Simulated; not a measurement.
**C2H3AlO2: a spread of methods and bases**

How do the results and run time of C2H3AlO2 respond when the settings are drawn wide?

Method: the settings change from run to run; program: unnamed code, Gaussian basis.

## 1. The relaxed structure

The structure was relaxed beforehand with PBE0-D4 in a triple-zeta def2 set.

SMILES `C=[C]1[O][Al]1[OH]`, 8 atoms, charge 0, spin multiplicity 1.

Atoms are counted from 1 here; the program's logs count them from 0.

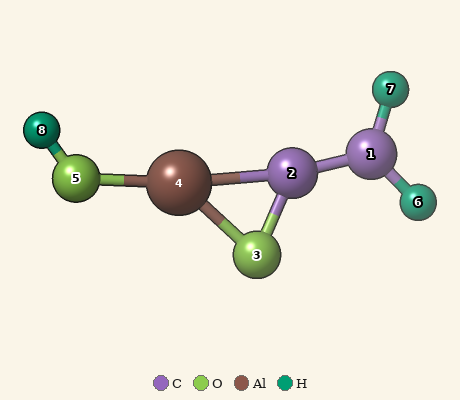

The structure; carbon purple, oxygen green, aluminium brown, hydrogen teal; atoms are numbered from 1 in the order of the file.

## 2. PBE/cc-pVTZ

This run has density fitting with cc-pVTZ-jkfit, the search for lower states set to off.

File in.yaml:

```yaml
crystal:
  periodic: [false, false, false]
  atoms:
    - {symbol: C, position_ang: [1.522589, 1.108869, 0.450852]}
    - {symbol: C, position_ang: [0.558091, 0.249574, 0.182841]}
    - {symbol: O, position_ang: [0.570900, -1.159397, 0.422925]}
    - {symbol: Al, position_ang: [-0.929001, -0.732216, -0.287767]}
    - {symbol: O, position_ang: [-2.357925, -1.441480, -0.779444]}
    - {symbol: H, position_ang: [2.454693, 0.781717, 0.902574]}
    - {symbol: H, position_ang: [1.394487, 2.158238, 0.221509]}
    - {symbol: H, position_ang: [-3.121636, -1.022305, -1.169289]}
basis:
  gaussian: {orbitals: cc-pVTZ, fitting: {mean_field: cc-pVTZ-jkfit}}
hamiltonian: {xc: {name: PBE}}
scf: {lower_state_search: off}
output: {forces: true}
```

Run with:

```bash
dft run in.yaml --threads 2 --pin off --events-out ev --progress --plain --max-ram 4352MiB
```

Standard output, cut to the lines that bear on the results:

```text
Functional definition: PBE
  name "PBE"
  cite "Perdew, Burke & Ernzerhof, Phys. Rev. Lett. 77, 3865 (1996) doi:10.1103/PhysRevLett.77.3865"
  parent pbe
[...]
527 factors; integrals over basis functions are off by at most 7.0e-1 eV
[...]
mean field -12805.86678742 eV, -470.6069243096 hartree, gradient 7.4e-7 eV, S^2 0.000000; 0 other end points of the search recorded, 0 dependent functions left out
[...]
reference -12805.86683167 eV, -470.6069259357 hartree; 22, 22 occupied and 174, 174 virtual orbitals, 527 factors
Total energy: -12805.86683167 eV, -470.6069259357 hartree
Atom 0 at     1.522589     1.108869     0.450852 Å, force     0.226439     0.265954     0.052259 eV/Å
Atom 1 at     0.558091     0.249574     0.182841 Å, force    -0.121245     0.294628    -0.100673 eV/Å
Atom 2 at     0.570900    -1.159397     0.422925 Å, force     0.631607    -0.777846     0.397988 eV/Å
Atom 3 at    -0.929001    -0.732216    -0.287767 Å, force    -0.353088     0.430619    -0.221178 eV/Å
Atom 4 at    -2.357925    -1.441480    -0.779444 Å, force    -0.227918    -0.621393     0.004127 eV/Å
Atom 5 at     2.454693     0.781717     0.902574 Å, force     0.210034    -0.060717     0.099741 eV/Å
Atom 6 at     1.394487     2.158238     0.221509 Å, force    -0.006073     0.225052    -0.040086 eV/Å
Atom 7 at    -3.121636    -1.022305    -1.169289 Å, force    -0.359756     0.243703    -0.192178 eV/Å
Dipole moment:    -0.687256     0.123045    -0.311838 e Å
Checks for a lower state left out: stability, starts, cluster_reference, orbital_swaps, neighbouring_geometries, increment
```

Wall time 1.6 s (2 threads of Arm Neoverse V1, shared host).

Largest force 1.078 eV/Å, dipole 3.67 D.

## 3. B3LYP5/def2-SVP

Options: atoms shaken by 0.03 Å.

File in.yaml:

```yaml
crystal:
  periodic: [false, false, false]
  atoms:
    - {symbol: C, position_ang: [1.523900, 1.090485, 0.414565]}
    - {symbol: C, position_ang: [0.484768, 0.206162, 0.170171]}
    - {symbol: O, position_ang: [0.561127, -1.152558, 0.372336]}
    - {symbol: Al, position_ang: [-0.941906, -0.740128, -0.239714]}
    - {symbol: O, position_ang: [-2.372404, -1.429725, -0.808684]}
    - {symbol: H, position_ang: [2.421044, 0.797659, 0.913040]}
    - {symbol: H, position_ang: [1.394812, 2.150079, 0.257453]}
    - {symbol: H, position_ang: [-3.052421, -1.055678, -1.196862]}
basis:
  gaussian: {orbitals: def2-SVP}
hamiltonian: {xc: {name: B3LYP5}}
output: {forces: true}
```

Same command.

Standard output, cut to the lines that bear on the results:

```text
Functional definition: B3LYP5
  name "B3LYP5"
  cite "Stephens, Devlin, Chabalowski & Frisch, J. Phys. Chem. 98, 11623 (1994) doi:10.1021/j100096a001"
  cite "Becke, Phys. Rev. A 38, 3098 (1988) doi:10.1103/PhysRevA.38.3098"
  cite "Lee, Yang & Parr, Phys. Rev. B 37, 785 (1988) doi:10.1103/PhysRevB.37.785"
  cite "Vosko, Wilk & Nusair, Can. J. Phys. 58, 1200 (1980) doi:10.1139/p80-159"
[...]
860 factors; integrals over basis functions are off by at most 1.3e-3 eV
[...]
mean field -12802.32456880 eV, -470.4767501760 hartree, gradient 2.1e-5 eV, S^2 0.000000; 0 other end points of the search recorded, 0 dependent functions left out
[...]
reference -12802.32480165 eV, -470.4767587330 hartree; 22, 22 occupied and 67, 67 virtual orbitals, 860 factors
Total energy: -12802.32480165 eV, -470.4767587330 hartree
Atom 0 at     1.523900     1.090485     0.414565 Å, force    -2.876969    -1.255044    -0.539738 eV/Å
Atom 1 at     0.484768     0.206162     0.170171 Å, force     4.264992     4.308139     0.817771 eV/Å
Atom 2 at     0.561127    -1.152558     0.372336 Å, force     1.145778    -2.076583     0.853049 eV/Å
Atom 3 at    -0.941906    -0.740128    -0.239714 Å, force    -3.428671    -0.998732    -1.377753 eV/Å
Atom 4 at    -2.372404    -1.429725    -0.808684 Å, force     5.769317    -2.786818     3.290894 eV/Å
Atom 5 at     2.421044     0.797659     0.913040 Å, force     0.900276    -0.593852     0.299849 eV/Å
Atom 6 at     1.394812     2.150079     0.257453 Å, force    -0.211999     0.473831    -0.210282 eV/Å
Atom 7 at    -3.052421    -1.055678    -1.196862 Å, force    -5.562723     2.929060    -3.133791 eV/Å
Dipole moment:    -0.761356     0.098254    -0.250945 e Å
```

Run time: 1.8 s. Hardware: 2 threads of Arm Neoverse V1, shared host.

Largest force 7.203 eV/Å, dipole 3.88 D.

## 4. B97/STO-3G

File in.yaml:

```yaml
crystal:
  periodic: [false, false, false]
  atoms:
    - {symbol: C, position_ang: [1.522589, 1.108869, 0.450852]}
    - {symbol: C, position_ang: [0.558091, 0.249574, 0.182841]}
    - {symbol: O, position_ang: [0.570900, -1.159397, 0.422925]}
    - {symbol: Al, position_ang: [-0.929001, -0.732216, -0.287767]}
    - {symbol: O, position_ang: [-2.357925, -1.441480, -0.779444]}
    - {symbol: H, position_ang: [2.454693, 0.781717, 0.902574]}
    - {symbol: H, position_ang: [1.394487, 2.158238, 0.221509]}
    - {symbol: H, position_ang: [-3.121636, -1.022305, -1.169289]}
basis:
  gaussian: {orbitals: STO-3G}
hamiltonian: {xc: {name: B97}}
output: {forces: true}
```

Same command.

Standard output, cut to the lines that bear on the results:

```text
Functional definition: B97
  name "B97"
  cite "Becke, J. Chem. Phys. 107, 8554 (1997) doi:10.1063/1.475007"
[...]
      + integral(e_c_pw_opposite_spin*poly(b97_u_opposite, cos0, cos1, cos2))
422 factors; integrals over basis functions are off by at most 5.8e-5 eV
[...]
mean field -12647.94487851 eV, -464.8034012003 hartree, gradient 3.6e-6 eV, S^2 0.000000; 0 other end points of the search recorded, 0 dependent functions left out
[...]
reference -12647.94489245 eV, -464.8034017126 hartree; 22, 22 occupied and 10, 10 virtual orbitals, 422 factors
Total energy: -12647.94489245 eV, -464.8034017126 hartree
Atom 0 at     1.522589     1.108869     0.450852 Å, force     0.644665     0.514830     0.189086 eV/Å
Atom 1 at     0.558091     0.249574     0.182841 Å, force    -2.257980     0.251608    -1.004313 eV/Å
Atom 2 at     0.570900    -1.159397     0.422925 Å, force     0.301236    -2.382045     0.523052 eV/Å
Atom 3 at    -0.929001    -0.732216    -0.287767 Å, force     0.158885     1.434611    -0.165338 eV/Å
Atom 4 at    -2.357925    -1.441480    -0.779444 Å, force     2.627305    -2.719031     1.548520 eV/Å
Atom 5 at     2.454693     0.781717     0.902574 Å, force     0.469728     0.121600     0.180134 eV/Å
Atom 6 at     1.394487     2.158238     0.221509 Å, force     0.160304     0.552388    -0.023709 eV/Å
Atom 7 at    -3.121636    -1.022305    -1.169289 Å, force    -2.104143     2.226039    -1.247431 eV/Å
Dipole moment:    -0.885523    -0.042283    -0.368952 e Å
```

Wall time 1.8 s (2 threads of Arm Neoverse V1, shared host).

Largest force 4.086 eV/Å, dipole 4.61 D.

## 5. CAM-B3LYP/ANO-RCC-VTZP

Options: atoms shaken by 0.15 Å, D3(BJ) dispersion.

File in.yaml:

```yaml
crystal:
  periodic: [false, false, false]
  atoms:
    - {symbol: C, position_ang: [1.533411, 1.112283, 0.555727]}
    - {symbol: C, position_ang: [0.470319, 0.425171, 0.375111]}
    - {symbol: O, position_ang: [0.483142, -1.051520, 0.448284]}
    - {symbol: Al, position_ang: [-0.756814, -0.765916, -0.174996]}
    - {symbol: O, position_ang: [-2.325989, -1.571992, -0.806022]}
    - {symbol: H, position_ang: [2.407343, 0.541975, 0.895833]}
    - {symbol: H, position_ang: [1.555165, 2.274634, 0.276116]}
    - {symbol: H, position_ang: [-3.425613, -0.921333, -1.063567]}
basis:
  gaussian: {orbitals: ANO-RCC-VTZP}
hamiltonian: {xc: {name: CAM-B3LYP}, dispersion: d3bj}
output: {forces: true}
```

The command is unchanged.

Standard output, cut to the lines that bear on the results:

```text
Functional definition: CAM-B3LYP
  name "CAM-B3LYP"
  cite "Yanai, Tew & Handy, Chem. Phys. Lett. 393, 51 (2004) doi:10.1016/j.cplett.2004.06.011"
  cite "Iikura, Tsuneda, Yanai & Hirao, J. Chem. Phys. 115, 3540 (2001) doi:10.1063/1.1383587"
  cite "Becke, Phys. Rev. A 38, 3098 (1988) doi:10.1103/PhysRevA.38.3098"
  cite "Lee, Yang & Parr, Phys. Rev. B 37, 785 (1988) doi:10.1103/PhysRevB.37.785"
  cite "Vosko, Wilk & Nusair, Can. J. Phys. 58, 1200 (1980) doi:10.1139/p80-159"
[...]
  # Exact exchange under (alpha + beta erf(omega r))/r, Becke's under what is left of 1/r.
[...]
1395 factors; their error is unknown
403 factors; integrals over basis functions are off by at most 2.1e-5 eV
[...]
mean field -12826.33226496 eV, -471.3590167368 hartree, gradient 6.1e-5 eV, S^2 0.000000; 0 other end points of the search recorded, 0 dependent functions left out
[...]
reference -12826.33241458 eV, -471.3590222354 hartree; 22, 22 occupied and 174, 174 virtual orbitals, 1395 factors
Total energy: -12826.44822697 eV, -471.3632782623 hartree
Relativity: scalar
Atom 0 at     1.533411     1.112283     0.555727 Å, force     1.813029     3.176790    -0.210052 eV/Å
Atom 1 at     0.470319     0.425171     0.375111 Å, force    -1.379118    -0.310350    -0.901027 eV/Å
Atom 2 at     0.483142    -1.051520     0.448284 Å, force    14.554842    -3.813025     7.489753 eV/Å
Atom 3 at    -0.756814    -0.765916    -0.174996 Å, force   -18.072017     1.897949    -8.327345 eV/Å
Atom 4 at    -2.325989    -1.571992    -0.806022 Å, force    -2.613882     4.152705    -0.255133 eV/Å
Atom 5 at     2.407343     0.541975     0.895833 Å, force    -0.028139     0.742828    -0.161058 eV/Å
Atom 6 at     1.555165     2.274634     0.276116 Å, force     0.069386    -2.930716     1.000489 eV/Å
Atom 7 at    -3.425613    -0.921333    -1.063567 Å, force     5.655900    -2.916181     1.364373 eV/Å
Dipole moment:    -0.366786     0.299468    -0.217667 e Å
```

Wall time 17 s (2 threads of Arm Neoverse V1, shared host); peak memory 0.75 GiB.

Largest force 19.989 eV/Å, dipole 2.50 D.

[end of part 1 of 2]
